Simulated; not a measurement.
# Ionisation of O³⁺: one atom, several choices of exchange strength α

Aim: the ionisation energy of O³⁺ ([He] 2s2 2p1) to O⁴⁺ ([He] 2s2) for each choice of exchange strength α, and which comes nearest the tabulated value.

The numbers are computed with a radial shooting solver on a logarithmic mesh, Libxc functionals (scalar-relativistic Kohn-Sham, spin-polarised, spherical densities, finite nucleus; open shells are filled with parallel spins first), except any that are marked as measured or tabulated.

**What was measured.**

NIST Atomic Spectra Database reports: ionisation energy of O³⁺ 77.4135 eV.

The runs below are set against these values where they give the same quantity.

### Step 1. The atom as given

* element: oxygen (Z = 8)
* charge: +3
* electrons: 5
* configuration: [He] 2s2 2p1
* ion: O⁴⁺, [He] 2s2
* choices: α = 0.599; α = 0.667; α = 0.806; α = 0.877; α = 0.89; α = 1.027

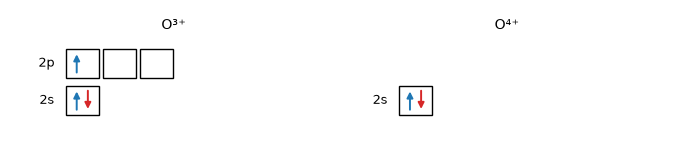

The shells outside the core, filled by Hund's rule for the drawing.

In the logs a row gives level, spin channel, occupation and eigenvalue; Etot, Ekin, Encl (electron-nucleus), Eh (Hartree) and Exc are energies, all in hartree; err is the last residual, it the number of iterations.

### Step 2. α = 0.599: O³⁺

Input:

```text
Z 8
configuration [He] 2s2 2p1
relativity scalar-relativistic
functional xalpha 0.599
spin polarised
nucleus finite rms 2.6991 fm
c 137.035999084
```

The log of the run:

```text
1s      1   1.0000         -21.10626256
2s      1   1.0000          -2.83120980
2p      1   1.0000          -2.31909786
1s      2   1.0000         -21.06080320
2s      2   1.0000          -2.72039723
2p      2   0.0000          -2.19994211
Etot -69.76850394840261
Ekin 69.87061940968533
Encl -155.9113530567949
Eh 21.459985118700434
Exc -5.1877554199934774
err 1.0663472159568134e-10
it 13
```

2p up is the highest filled level (-63.106 eV).

From the orbitals of this run (lengths in bohr):

```csv
level,occupation,energy (eV),<r>,outermost maximum (interpolated),90 % within,nodes
1s up,1,-574.33,0.2013,0.130,0.361,0
1s down,1,-573.09,0.2008,0.130,0.360,0
2s up,1,-77.041,0.9864,0.813,1.53,1
2s down,1,-74.026,0.9991,0.819,1.56,1
2p up,1,-63.106,0.9242,0.702,1.52,0
2p down,0,-59.863,0.9426,0.712,1.56,0
```

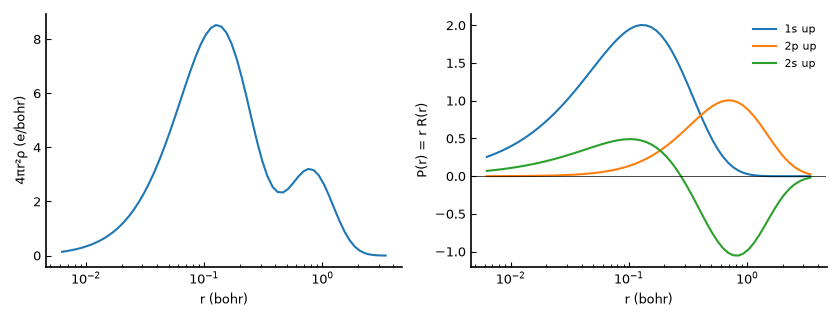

Left: shells in the radial density. Right: radial functions of the outer levels.

### Step 3. α = 0.599: O⁴⁺

Settings, as their differences from step 2:

```diff
@@ -1,3 +1,3 @@
 Z 8
-configuration [He] 2s2 2p1
+configuration [He] 2s2
 relativity scalar-relativistic
```

The log of the run:

```text
1s      1   1.0000         -22.30951989
2s      1   1.0000          -3.63258282
1s      2   1.0000         -22.30951989
2s      2   1.0000          -3.63258282
Etot -67.0352304523514
Ekin 67.13714445887763
Encl -146.24086467288654
Eh 16.69229267910191
Exc -4.623802917444393
err 1.9292138284813917e-10
it 13
```

α = 0.599 gives an ionisation energy of 74.376 eV.

### Step 4. α = 0.667: O³⁺

Input:

```text
Z 8
configuration [He] 2s2 2p1
relativity scalar-relativistic
functional xalpha 0.667
spin polarised
nucleus finite rms 2.6991 fm
c 137.035999084
```

The log of the run:

```text
1s      1   1.0000         -21.34785260
2s      1   1.0000          -2.89803272
2p      1   1.0000          -2.38481786
1s      2   1.0000         -21.29640156
2s      2   1.0000          -2.77352042
2p      2   0.0000          -2.25054938
Etot -70.35905827178065
Ekin 70.4624989359754
Encl -156.6081271072698
Eh 21.59436472715986
Exc -5.807794827646108
err 2.709783684644974e-10
it 13
```

The top filled level is 2p up, -64.894 eV.

### Step 5. α = 0.667: O⁴⁺

Settings, as their differences from step 4:

```diff
@@ -1,3 +1,3 @@
 Z 8
-configuration [He] 2s2 2p1
+configuration [He] 2s2
 relativity scalar-relativistic
```

The log of the run:

```text
1s      1   1.0000         -22.55968178
2s      1   1.0000          -3.69494827
1s      2   1.0000         -22.55968178
2s      2   1.0000          -3.69494827
Etot -67.56137478734857
Ekin 67.66460071357247
Encl -146.82997585157182
Eh 16.776171852754985
Exc -5.172171502104206
err 5.814256883645914e-11
it 13
```

α = 0.667 gives an ionisation energy of 76.129 eV.

### Step 6. α = 0.806: O³⁺

Input:

```text
Z 8
configuration [He] 2s2 2p1
relativity scalar-relativistic
functional xalpha 0.806
spin polarised
nucleus finite rms 2.6991 fm
c 137.035999084
```

The log of the run:

```text
1s      1   1.0000         -21.84677420
2s      1   1.0000          -3.03705609
2p      1   1.0000          -2.52207236
1s      2   1.0000         -21.78253576
2s      2   1.0000          -2.88385219
2p      2   0.0000          -2.35591047
Etot -71.57608906397982
Ekin 71.68228735248505
Encl -158.03220892113228
Eh 21.86878144491738
Exc -7.094948940249967
err 6.123175990786579e-10
it 13
```

Highest occupied level: 2p up at -68.629 eV.

### Step 7. α = 0.806: O⁴⁺

Settings, as their differences from step 6:

```diff
@@ -1,3 +1,3 @@
 Z 8
-configuration [He] 2s2 2p1
+configuration [He] 2s2
 relativity scalar-relativistic
```

The log of the run:

```text
1s      1   1.0000         -23.07558716
2s      1   1.0000          -3.82412018
1s      2   1.0000         -23.07558716
2s      2   1.0000          -3.82412018
Etot -68.6443183139066
Ekin 68.75027312241258
Encl -148.0341732353392
Eh 16.94756454310339
Exc -6.3079827440833505
err 2.7174666257505127e-10
it 13
```

Δ-SCF with α = 0.806: 79.778 eV.

### Step 8. α = 0.877: O³⁺

Input:

```text
Z 8
configuration [He] 2s2 2p1
relativity scalar-relativistic
functional xalpha 0.877
spin polarised
nucleus finite rms 2.6991 fm
c 137.035999084
```

The log of the run:

```text
1s      1   1.0000         -22.10425470
2s      1   1.0000          -3.10932180
2p      1   1.0000          -2.59368974
1s      2   1.0000         -22.03320274
2s      2   1.0000          -2.94110979
2p      2   0.0000          -2.41071890
Etot -72.20285062642886
Ekin 72.31048306261515
Encl -158.7595169592615
Eh 22.00881615808518
Exc -7.762632887867683
err 8.272661574152519e-10
it 13
```

2p up is the highest filled level (-70.578 eV).

### Step 9. α = 0.877: O⁴⁺

Settings, as their differences from step 8:

```diff
@@ -1,3 +1,3 @@
 Z 8
-configuration [He] 2s2 2p1
+configuration [He] 2s2
 relativity scalar-relativistic
```

The log of the run:

```text
1s      1   1.0000         -23.34146236
2s      1   1.0000          -3.89097511
1s      2   1.0000         -23.34146236
2s      2   1.0000          -3.89097511
Etot -69.20133305173546
Ekin 69.30870648437067
Encl -148.6492601359359
Eh 17.03507685257284
Exc -6.895856252743091
err 1.7337361338164277e-09
it 12
```

Δ-SCF with α = 0.877: 81.675 eV.

### Step 10. α = 0.89: O³⁺

Input:

```text
Z 8
configuration [He] 2s2 2p1
relativity scalar-relativistic
functional xalpha 0.89
spin polarised
nucleus finite rms 2.6991 fm
c 137.035999084
```

The log of the run:

```text
1s      1   1.0000         -22.15159214
2s      1   1.0000          -3.12264508
2p      1   1.0000          -2.60691320
1s      2   1.0000         -22.07927188
2s      2   1.0000          -2.95165949
2p      2   0.0000          -2.42082677
Etot -72.3179841872361
Ekin 72.4258811056059
Encl -158.8926790118103
Eh 22.034446735144712
Exc -7.885633016176429
err 8.725887907409781e-10
it 13
```

2p up is the highest filled level (-70.938 eV).

### Step 11. α = 0.89: O⁴⁺

Settings, as their differences from step 10:

```diff
@@ -1,3 +1,3 @@
 Z 8
-configuration [He] 2s2 2p1
+configuration [He] 2s2
 relativity scalar-relativistic
```

The log of the run:

```text
1s      1   1.0000         -23.39031623
2s      1   1.0000          -3.90328022
1s      2   1.0000         -23.39031623
2s      2   1.0000          -3.90328022
Etot -69.30360410559082
Ekin 69.41123911460483
Encl -148.76188125333726
Eh 17.051097813530298
Exc -7.004059780388686
err 1.703474916842672e-09
it 12
```

α = 0.89 gives an ionisation energy of 82.025 eV.

### Step 12. α = 1.027: O³⁺

Input:

```text
Z 8
configuration [He] 2s2 2p1
relativity scalar-relativistic
functional xalpha 1.027
spin polarised
nucleus finite rms 2.6991 fm
c 137.035999084
```

The log of the run:

```text
1s      1   1.0000         -22.65409222
2s      1   1.0000          -3.26476920
2p      1   1.0000          -2.74834464
1s      2   1.0000         -22.56801291
2s      2   1.0000          -3.06407600
2p      2   0.0000          -2.52871221
Etot -73.53835960529827
Ekin 73.64907970756957
Encl -160.29587603500005
Eh 22.304378585006553
Exc -9.19594186287435
err 1.193113064198621e-09
it 13
```

2p up is the highest filled level (-74.786 eV).

### Step 13. α = 1.027: O⁴⁺

Settings, as their differences from step 12:

```diff
@@ -1,3 +1,3 @@
 Z 8
-configuration [He] 2s2 2p1
+configuration [He] 2s2
 relativity scalar-relativistic
```

The log of the run:

```text
1s      1   1.0000         -23.90840683
2s      1   1.0000          -4.03416204
1s      2   1.0000         -23.90840683
2s      2   1.0000          -4.03416204
Etot -70.38669862885341
Ekin 70.49712498892433
Encl -149.94872772499917
Eh 17.219889312837765
Exc -8.154985205616324
err 1.929282479299285e-09
it 11
```

Δ-SCF with α = 1.027: 85.761 eV.

### Step 14. Results

```csv
exchange strength α,E(O³⁺) (hartree),Δ-SCF (eV),−ε(HOMO) (eV),<r> HOMO (bohr),error (eV)
α = 0.599,-69.76850,74.376,63.106,0.9242,-3.04
α = 0.667,-70.35906,76.129,64.894,0.9139,-1.28
α = 0.806,-71.57609,79.778,68.629,0.8938,+2.36
α = 0.877,-72.20285,81.675,70.578,0.8839,+4.26
α = 0.89,-72.31798,82.025,70.938,0.8822,+4.61
α = 1.027,-73.53836,85.761,74.786,0.8638,+8.35
```

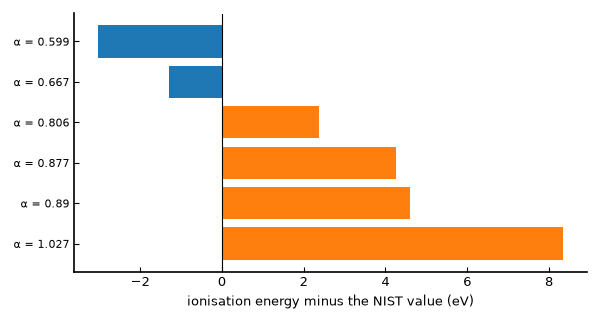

Each choice against the tabulated value.

The NIST Atomic Spectra Database lists 77.414 eV (measured). Nearest is α = 0.667 (-1.28 eV off), farthest α = 1.027 (+8.35 eV). The ionisation energies span 11.38 eV, the total energies of O³⁺ 103 eV: most of the change in the total cancels in the difference. α = 2/3 is LDA exchange; there is no correlation term. The tabulated value is met near α = 0.72. Open shells are spherical and high-spin; term and fine-structure splittings are not resolved.

Cost: 12 timed runs behind this took 0.03 to 0.05 s of wall time each (median 0.04 s), on one thread (processor not recorded).
